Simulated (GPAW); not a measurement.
# How MoSe2 absorbs and reflects light

Wanted: where MoSe2 starts to absorb, how strongly, and its refractive index. The cell comes from an older database entry, whose edges can differ from later determinations, mostly by under a per cent.

Calculated with GPAW 26.7.0; DFT, PBE, plane-wave PAW (GPAW data sets), scalar-relativistic, RPA, optical limit.

The database entry behind the starting cell has ideal inner coordinates that were not refined, so it need not match the best structure at ambient conditions.

**1. Set-up**

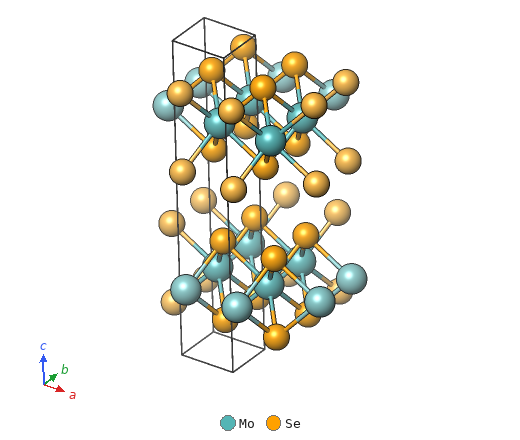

Start, viewed slightly off an axis; molybdenum teal, selenium orange. 2×2×1 cells are drawn. Some periodic images of atoms are drawn too.

**2. Ground state**

The self-consistent density comes first; it also tells whether there is a gap, which decides the occupations and the need for a Drude term.

This step: DFT, PBE, plane-wave PAW (GPAW data sets), scalar-relativistic, ground state (GPAW 26.7.0).

File gs.py:

```python
from ase import Atoms
from ase.dft.bandgap import bandgap
from gpaw import GPAW, PW, FermiDirac

atoms = Atoms(['Mo', 'Mo', 'Se', 'Se', 'Se', 'Se'],
              cell=[[3.288000000000, 0.000000000000, 0.000000000000],
                    [-1.644000000000, 2.847491527600, 0.000000000000],
                    [0.000000000000, 0.000000000000, 12.900000000000]],
              scaled_positions=[[0.666666666700, 0.333333333300, 0.750000000000],
                                [0.333333333300, 0.666666666700, 0.250000000000],
                                [0.666666666700, 0.333333333300, 0.375000000000],
                                [0.333333333300, 0.666666666700, 0.875000000000],
                                [0.666666666700, 0.333333333300, 0.125000000000],
                                [0.333333333300, 0.666666666700, 0.625000000000]],
              pbc=[True, True, True])
atoms.calc = GPAW(mode=PW(550), xc='PBE', kpts={'size': (9, 9, 2), 'gamma': True},
                  occupations=FermiDirac(0.05), maxiter=150, txt='gs.txt')
print('energy (eV)', atoms.get_potential_energy())
print('Fermi level (eV)', atoms.calc.get_fermi_level())
print('valence electrons', atoms.calc.get_number_of_electrons())
print('gap (eV)', bandgap(atoms.calc, output=None)[0])
print('direct gap (eV)', bandgap(atoms.calc, direct=True, output=None)[0])
atoms.calc.write('gs.gpw')
```

Launch:

```
OMP_NUM_THREADS=1 python gs.py
```

Numbers of over 12 decimals in the logs are rounded to 6 here.

What it wrote:

```text
__  _  _
 | _ |_)|_||  |
 |__||  | ||/\| - 26.7.0

Versions:
  Python: 3.12.14
  ASE:    3.29.0
  Numpy:  2.5.5
  Scipy:  1.18.1
  Libxc:  7.0.0

Input parameters:
  mode=PW(ecut=550.0),
  kpts=MonkhorstPack(size=(9, 9, 2), gamma=True),
  maxiter=150,
  occupations=Occupations(name='fermi-dirac', width=0.05, fixmagmom=False),
  xc=XC(name='PBE')

Diagonalizing LCAO Hamiltonian
Converting LCAO to pw mode

        Se

           Mo

        Se

           Se

        Mo

           Se

Atoms  # Å, Bohr magnetons
|   | symbol |         x |        y |         z |    initial magnetic moments |
| 0 |     Mo |  1.644000 | 0.949164 |  9.675000 | ( 0.0000,  0.0000,  0.0000) |
| 1 |     Mo | -0.000000 | 1.898328 |  3.225000 | ( 0.0000,  0.0000,  0.0000) |
| 2 |     Se |  1.644000 | 0.949164 |  4.837500 | ( 0.0000,  0.0000,  0.0000) |
| 3 |     Se | -0.000000 | 1.898328 | 11.287500 | ( 0.0000,  0.0000,  0.0000) |
| 4 |     Se |  1.644000 | 0.949164 |  1.612500 | ( 0.0000,  0.0000,  0.0000) |
| 5 |     Se | -0.000000 | 1.898328 |  8.062500 | ( 0.0000,  0.0000,  0.0000) |

Unit cell  # Å
| periodic |         x |        y |         z |   lengths |     angles |
|      yes |  3.288000 | 0.000000 |  0.000000 |  3.288000 |  90.000000 |
|      yes | -1.644000 | 2.847492 |  0.000000 |  3.288000 |  90.000000 |
|      yes |  0.000000 | 0.000000 | 12.900000 | 12.900000 | 120.000000 |

Number of symmetries: 12
Symmetry operations  # r_c * U_cc + t_c -> r_c
|    | kind |            matrix            |
|  0 |  σ   |  1, 1, 0,  0,-1, 0,  0, 0, 1 |
|  1 |  S6  |  1, 1, 0, -1, 0, 0,  0, 0,-1 |
|  2 |  E   |  1, 0, 0,  0, 1, 0,  0, 0, 1 |
|  3 |  C2  |  1, 0, 0, -1,-1, 0,  0, 0,-1 |
|  4 |  C2  |  0, 1, 0,  1, 0, 0,  0, 0,-1 |
|  5 |  C3  |  0, 1, 0, -1,-1, 0,  0, 0, 1 |
|  6 |  S6  |  0,-1, 0,  1, 1, 0,  0, 0,-1 |
|  7 |  σ   |  0,-1, 0, -1, 0, 0,  0, 0, 1 |
|  8 |  σ   | -1, 0, 0,  1, 1, 0,  0, 0, 1 |
|  9 |  i   | -1, 0, 0,  0,-1, 0,  0, 0,-1 |
| 10 |  C3  | -1,-1, 0,  1, 0, 0,  0, 0, 1 |
| 11 |  C2  | -1,-1, 0,  0, 1, 0,  0, 0,-1 |

BZ-sampling:
  Number of BZ points: 162
  Number of IBZ points: 24

  Monkhorst-Pack size: [9, 9, 2]
  Monkhorst-Pack shift: [0.0, 0.0, 0.25]

K-points  # in reciprocal-cell coordinates
|     |                                coordinates |     weight |
|   0 | (  0.00000000,   0.00000000,   0.00000000) | 0.00617284 |
|   1 | (  0.00000000,   0.00000000,   0.50000000) | 0.00617284 |
|   2 | (  0.11111111,   0.00000000,   0.00000000) | 0.03703704 |
|   3 | (  0.11111111,   0.00000000,   0.50000000) | 0.03703704 |
|   4 | (  0.22222222,  -0.11111111,   0.00000000) | 0.03703704 |
|   5 | (  0.22222222,  -0.11111111,   0.50000000) | 0.03703704 |
|   6 | (  0.22222222,   0.00000000,   0.00000000) | 0.03703704 |
|   7 | (  0.22222222,   0.00000000,   0.50000000) | 0.03703704 |
|   8 | (  0.33333333,  -0.11111111,   0.00000000) | 0.07407407 |
|   9 | (  0.33333333,  -0.11111111,   0.50000000) | 0.07407407 |
| ... |                                            |            |
|  23 | (  0.44444444,   0.44444444,   0.50000000) | 0.03703704 |

Plane wave coefficients: 3556
Cutoff: 550.0 eV

Spin-components: 1 (collinear spins)
Bands:           36
Projectors:      32
Spin-degeneracy: 2
Datatype:        complex128

Parallelization:
  kpt:    1
  domain: 1
  band:   1

Density:
  Valence electrons: 52.0
  Components: 1
  Grid points: [18 18 70]
  Charge: 0.0  # |e|

Potential:
  Grid points: [18 18 70]

species:
  Mo:
    name:    Molybdenum
    id:
    Z:       42.0
    valence: 14
    core:    28
    charge:  0.0  # [|e|]
    compensation charges:
      type: gauss
      rc: 0.38  # [Å]
      lmax: 2
    cutoffs:
      filter: 2.16  # [Å]
      core: 1.42  # [Å]
    projectors
    | kind |    occ | energy [eV] | rcut [Å] |
    |   4s |  2.000 |     -64.307 |    1.238 |
    |   5s |  1.000 |      -4.084 |    1.238 |
    |   4p |  6.000 |     -38.491 |    1.296 |
    |   5p |  0.000 |      -1.044 |    1.296 |
    |   4d |  5.000 |      -3.754 |    1.296 |
    |    d |        |      23.458 |    1.296 |

    Using partial waves for Mo as LCAO basis

  Se:
    name:    Selenium
    id:
    Z:       34.0
    valence: 6
    core:    28
    charge:  0.0  # [|e|]
    compensation charges:
      type: gauss
      rc: 0.27  # [Å]
      lmax: 2
    cutoffs:
      filter: 1.77  # [Å]
      core: 2.67  # [Å]
    projectors
    | kind |    occ | energy [eV] | rcut [Å] |
    |   4s |  2.000 |     -17.277 |    0.847 |
    |   4p |  4.000 |      -6.512 |    1.005 |
    |    s |        |       9.935 |    0.847 |
    |    p |        |      20.699 |    1.005 |
    |    d |        |       0.000 |    0.847 |

    Using partial waves for Se as LCAO basis

Reference energy: -484682.273785  # eV

eigensolver:
  PPCG
  Converge bands: occupied
  niter=2

density mixing:
  MSR1-Mixer
  Pratt-step length: 0.05
  Maximum mixing coefficient: 0.75
  Old densities: 10
  SVD Regularization: 0.005
  Good broyden scale: 1.0
  Trust region scale: 1.0
  Backstep threshold: 4.0
  History deletion threshold: 6.0
  Fourier metric: weight=20.0, sigma=0.015

occupation numbers:
  Fermi-Dirac:
    width: 0.0500  # eV

poisson solver:
  ecut: 4400.0  # eV

xc functional:
  name: PBE with 2 nearest neighbor stencil

convergence criteria:
- Maximum [total energy] change in last 3 cyles: 0.0005 eV / valence electron
- Maximum integral of absolute [dens]ity change: 0.0001 electrons / valence electron
- Maximum integral of absolute [eigenst]ate change: 4e-08 eV^2 / valence electron
maximum number of iterations: 150

SCF iterations
|iter     |      energy | eigst |  dens |
|iter:   1||  -42.480324 | +0.29 |       |
|iter:   2||  -41.810632 | -1.48 | -1.04 |
|iter:   3||  -40.477254 | -1.22 | -1.10 |
|iter:   4||  -40.367020 | -1.87 | -1.46 |
|iter:   5||  -40.371359 | -2.80 | -1.85 |
|iter:   6||  -40.364642c| -3.23 | -2.18 |
|iter:   7||  -40.364701c| -4.93 | -3.13 |
|iter:   8||  -40.364711c| -5.91 | -3.59 |
|iter:   9||  -40.364711c| -7.06 | -4.37c|
|iter:  10||  -40.364711c| -7.82c| -5.17c|

Converged in 10 steps
SCF loop duration: 55.837 s (5.584 s/step)
Energy contributions relative to reference atoms: (reference = -484682.273785)

Energy contributions:
  Kinetic:          29.480141
  Coulomb:         -35.734866
  Zero:             -0.673917
  External:          0.000000
  Xc:              -33.436065
  Entropy:          -0.000007
  Spinorbit:         0.000000
  ----------------------------
  Free energy:     -40.364715
  Extrapolated:    -40.364711

dipole moment: (0.000025, 0.000043, 0.000193)  # |e|*Ang

Fermi level: 8.822
Eigenvalues  # (at kpt = [0.000, 0.000, 0.000])
| band index |      eig [eV] | occ [0-2] |
|          0 |       -52.893 |     2.000 |
|        ... |               |           |
|         18 |         5.536 |     2.000 |
|         19 |         6.592 |     2.000 |
|         20 |         6.592 |     2.000 |
|         21 |         6.631 |     2.000 |
|         22 |         6.631 |     2.000 |
|         23 |         7.365 |     2.000 |
|         24 |         7.571 |     2.000 |
|         25 |         8.446 |     1.999 |
|         26 |        10.848 |     0.000 |
|         27 |        10.848 |     0.000 |
|         28 |        10.899 |     0.000 |
|         29 |        10.899 |     0.000 |
|         30 |        11.133 |     0.000 |
|         31 |        11.133 |     0.000 |
|         32 |        11.307 |     0.000 |
|         33 |        11.307 |     0.000 |
|        ... |               |           |
|         35 |        14.034 |     0.000 |

Gap: 0.869 eV
Transition (v -> c):
  (s=0, k=0, n=25, [0.00, 0.00, 0.00]) -> (s=0, k=12, n=26, [0.33, 0.33, 0.00])
Direct/indirect transitions are different
Direct gap: 1.361 eV
Transition at: (s=0, k=12, n=25, [0.33, 0.33, 0.00])

--- standard output ---
energy (eV) -40.364711
Fermi level (eV) 8.821674
valence electrons 52.0
gap (eV) 0.868919
direct gap (eV) 1.361003
```

Elapsed: 60 s, on 1 thread of Arm Neoverse V1, shared host; peak memory 0.23 GiB.

Read-outs, printed or worked out from the files:

| Property | Result |
| --- | --- |
| energy | -40.36 eV |
| Fermi energy | 8.822 eV |
| gap on the k-mesh | 0.8689 eV |
| direct gap on the mesh | 1.361 eV |
| electrons | 52 |

There is a gap, 0.87 eV on this mesh (points off the mesh can give less), so no carriers' term is needed.

**3. Bands for the response**

The response needs many more empty bands than the density does.

This step: DFT, PBE, plane-wave PAW (GPAW data sets), scalar-relativistic, bands at fixed density (GPAW 26.7.0).

File nscf.py:

```python
from ase.dft.bandgap import bandgap
from gpaw import GPAW, FermiDirac

calc = GPAW('gs.gpw').fixed_density(kpts={'size': (12, 12, 3), 'gamma': True}, nbands=96, convergence={'bands': 90},
                                    occupations=FermiDirac(0.001), txt='nscf.txt')
print('gap (eV)', bandgap(calc, output=None)[0])
print('direct gap (eV)', bandgap(calc, direct=True, output=None)[0])
print('top band over the Fermi level (eV)', min(calc.get_eigenvalues(kpt=k)[89] for k in range(len(calc.get_ibz_k_points()))) - calc.get_fermi_level())
calc.write('full.gpw', mode='all')
```

Launch:

```
OMP_NUM_THREADS=1 python nscf.py
```

What it wrote:

```text
Diagonalizing LCAO Hamiltonian
Converting LCAO to pw mode
convergence criteria:
- Maximum integral of absolute [eigenst]ate change: 4e-08 eV^2 / valence electron
maximum number of iterations: 150

SCF iterations
|iter     |      energy | eigst |  dens |
|iter:   1||             | +3.58 |       |
|iter:   2||             | +2.35 |       |
|iter:   3||             | +1.41 |       |
|iter:   4||             | +0.44 |       |
|iter:   5||             | -0.34 |       |
|iter:   6||             | -1.00 |       |
|iter:   7||             | -1.58 |       |
|iter:   8||             | -2.21 |       |
|iter:   9||             | -2.81 |       |
|iter:  10||             | -3.42 |       |
|iter:  11||             | -3.98 |       |
|iter:  12||             | -4.59 |       |
|iter:  13||             | -5.13 |       |
|iter:  14||             | -5.71 |       |
|iter:  15||             | -6.23 |       |
|iter:  16||             | -6.72 |       |
|iter:  17||             | -7.11 |       |
|iter:  18||             | -7.37 |       |
|iter:  19||             | -7.58c|       |
SCF steps: 19
  __  _  _
 | _ |_)|_||  |
 |__||  | ||/\| - 26.7.0

Versions:
  Python: 3.12.14
  ASE:    3.29.0
  Numpy:  2.5.5
  Scipy:  1.18.1
  Libxc:  7.0.0

Input parameters:
  mode=PW(ecut=550.0),
  convergence={'bands': 90},
  gpts=array([18, 18, 70]),
  kpts=MonkhorstPack(size=(12, 12, 3), gamma=True),
  maxiter=150,
  nbands=96,
  occupations=Occupations(name='fermi-dirac', width=0.001, fixmagmom=False),
  parallel={},
  xc=XC(name='PBE')

--- standard output ---
gap (eV) 0.868919
direct gap (eV) 1.361003
top band over the Fermi level (eV) 28.680308
```

The job ended after 10 min (1 thread; peak memory 0.51 GiB).

**4. Dielectric function, RPA**

Local fields let the induced charge screen the field inside the cell, which as a rule lowers ε, most along directions where the density is uneven.

This step: DFT, PBE, plane-wave PAW (GPAW data sets), scalar-relativistic, RPA, optical limit (GPAW 26.7.0).

File df.py:

```python
from gpaw.response.df import DielectricFunction

df = DielectricFunction('full.gpw', frequencies={'type': 'nonlinear', 'domega0': 0.03, 'omega2': 8},
                        ecut=50,
                        eta=0.12,
                        nbands=90,
                        txt='df.txt')
for direction in ['x', 'z']:
    df.get_dielectric_function(xc='RPA', direction=direction, filename=f'df_{direction}.csv')
```

Launch:

```
OMP_NUM_THREADS=1 python df.py
```

What it wrote:

```text
Using integrator: PointIntegrator
NonLinearFrequencyDescriptor(from 0.000 to 92.916 eV, 534 points)
Nonperiodic BCs:  [False False False]
Using integrator: PointIntegrator
NonLinearFrequencyDescriptor(from 0.000 to 92.916 eV, 534 points)
Nonperiodic BCs:  [False False False]

Calculating chi0 body with:
    Ground state adapter containing:
    Number of spins: 1
    Number of kpoints: 432
    Number of irreducible kpoints: 50
    Number of completely occupied states: 26
    Number of partially occupied states: 26

    Linear response parametrization:
    q_c: [0.0, 0.0, 0.0]
    Number of frequency points: 534
    Planewave cutoff: 50.0
    Number of bands: 90
    Number of planewaves: 81
    Broadening (eta): 0.12

Integrating chi0 body.

Symmetries of q_c:
    Direct symmetries (Uq -> q): 12
    Indirect symmetries (TUq -> q): 0
In total 12 allowed symmetries.

50 groups of equivalent kpoints. 88.425926% reduction.

Integral kind: spectral function

Calculating chi0 optical extensions with:
    Ground state adapter containing:
    Number of spins: 1
    Number of kpoints: 432
    Number of irreducible kpoints: 50
    Number of completely occupied states: 26
    Number of partially occupied states: 26

    Linear response parametrization:
    Number of frequency points: 534
    Planewave cutoff: 50.0
    Number of bands: 90
    Number of planewaves: 81
    Broadening (eta): 0.12
Integrating chi0 head and wings.

Symmetries of q_c:
    Direct symmetries (Uq -> q): 12
    Indirect symmetries (TUq -> q): 0
In total 12 allowed symmetries.

50 groups of equivalent kpoints. 88.425926% reduction.

Integral kind: spectral function wings
```

Elapsed: 91 s, on 1 thread; peak memory 0.42 GiB.

Read-outs, printed or worked out from the files:

- electronic dielectric constant ε∞, mean over x, y and z (by symmetry where fewer were run): 12.17
- main peak of Im epsilon, first axis: 2.787 eV

The Im ε has structure finer than the step of the table below, so its rows give means over 0.5 eV, whole bins alone (the curve runs from 0 to 14.0 eV). Peaks (eV: height): E ∥ x 2.78: 22.9; E ∥ z 2.47: 7.05, 7.38: 5.69, 9.48: 7.48.

Values under the direct gap are tails of Lorentzian lines. The Im ε by photon energy; means over each step:

| photon energy (eV) | E ∥ x | E ∥ z |
| --- | --- | --- |
| 0.5 | 0.219 | 0.0447 |
| 1.0 | 0.754 | 0.113 |
| 1.5 | 3.48 | 0.291 |
| 2.0 | 8.43 | 1.84 |
| 2.5 | 18.3 | 5.69 |
| 3.0 | 20.2 | 4.36 |
| 3.5 | 15.6 | 3.53 |
| 4.0 | 14.4 | 3.30 |
| 4.5 | 12.6 | 2.56 |
| 5.0 | 10.0 | 2.74 |
| 5.5 | 8.03 | 2.70 |
| 6.0 | 7.15 | 3.13 |
| 6.5 | 5.43 | 3.21 |
| 7.0 | 3.86 | 4.16 |
| 7.5 | 3.07 | 5.29 |
| 8.0 | 2.21 | 3.93 |
| 8.5 | 2.54 | 4.63 |
| 9.0 | 3.10 | 6.62 |
| 9.5 | 3.99 | 7.02 |
| 10.0 | 4.26 | 5.84 |
| 10.5 | 3.96 | 5.57 |
| 11.0 | 3.84 | 5.26 |
| 11.5 | 2.84 | 4.54 |
| 12.0 | 2.44 | 3.52 |
| 12.5 | 2.05 | 2.81 |
| 13.0 | 2.14 | 2.12 |
| 13.5 | 1.57 | 1.71 |

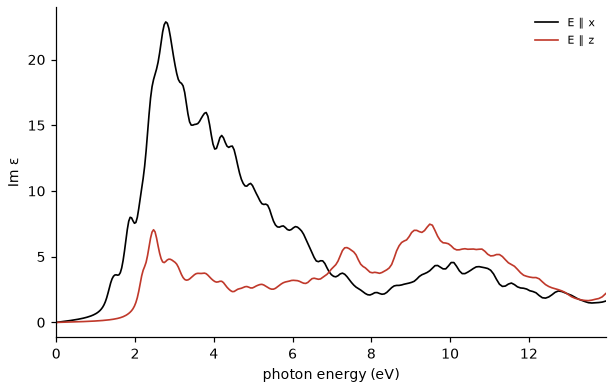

Im ε, plotted against photon energy.

(Continued in part 2 of 2.)

[Machine, clock and banner lines and Python warnings are left out of the logs.]

[Logs are printed without paths, hosts, clocks, repeated set-up lines and the standing remarks that a program may print on its own settings, such as how far it seeks lower states.]

[Hosts, paths, dates, database ids (printed as entryN), source tags and the programs' standing remarks are cut or masked in the printed files.]
